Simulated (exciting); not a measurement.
# X-ray absorption near the Sn L₃ edge of SnO₂: the core exciton

SnO₂ in the hexagonal space group P6₃/mmc; a = 3.231 Å and c = 10.791 Å. The absorbing Sn atom has six O at 2.12 Å as nearest neighbours. The Sn L₃ edge comes from the Bethe–Salpeter equation on LDA bands in exciting, an all-electron program, with 34 empty bands on 6 × 6 × 1 k-points and a Lorentzian half width of 1.38 eV. The curves differ in how much of the interaction between the excited electron and the core hole they keep.

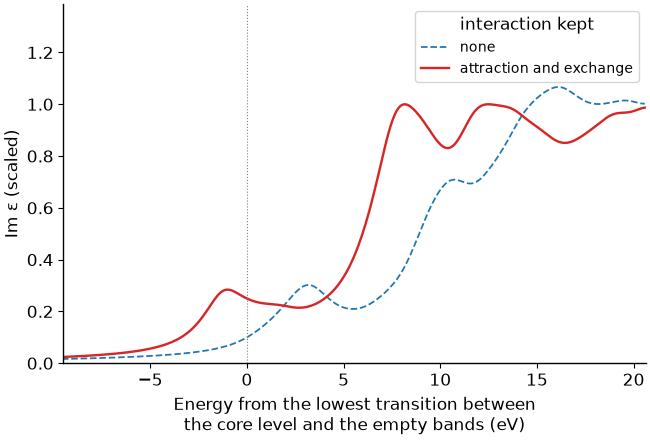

In the range drawn the curve without any interaction is highest at 16.1 and 19.5 eV, the one with the full interaction at 8.2 and 12.5 eV. Of the absorption drawn, the part below 3 eV rises from 7 to 11 %. The small maximum at −1.0 eV lies under the onset: there the electron is bound to the core hole. On 36 k-points such energies aren't converged. Leaving out the exchange part of the interaction changes the curve by at most 1 % of its height. Small wiggles at higher energy come partly from the coarse mesh. Absolute edge energies aren't given, since Kohn–Sham levels miss them by far. SnO₂ normally takes another structure (P4₂/mnm).

Unless a measurement is named, the values are calculated.

Wall times in the study that this comes from, which may hold more runs than are used here (exciting, LDA, LAPW, SnO2, 6 atoms, k-mesh 6×6×1), on shared hosts:

| run | empty bands | hardware | runs | wall time |
| --- | --- | --- | --- | --- |
| SCF | – | 4 MPI ranks of Intel Xeon at 2.50GHz (Skylake/Cascade Lake) | 2 | 2.9 to 3.1 min each |
| core-level BSE | 34 | 4 MPI ranks of Intel Xeon at 2.50GHz (Skylake/Cascade Lake) | 1 | 41 min |
| independent-particle core spectrum, from stored matrix elements | 34 | 4 threads of Intel Xeon at 2.50GHz (Skylake/Cascade Lake) | 1 | 3 s |
| core-level BSE without exchange, from stored matrix elements | 34 | 4 threads of Intel Xeon at 2.50GHz (Skylake/Cascade Lake) | 1 | 2.3 min |

Each time is that of one step. Some steps read the files of earlier runs, which need not all be listed here.
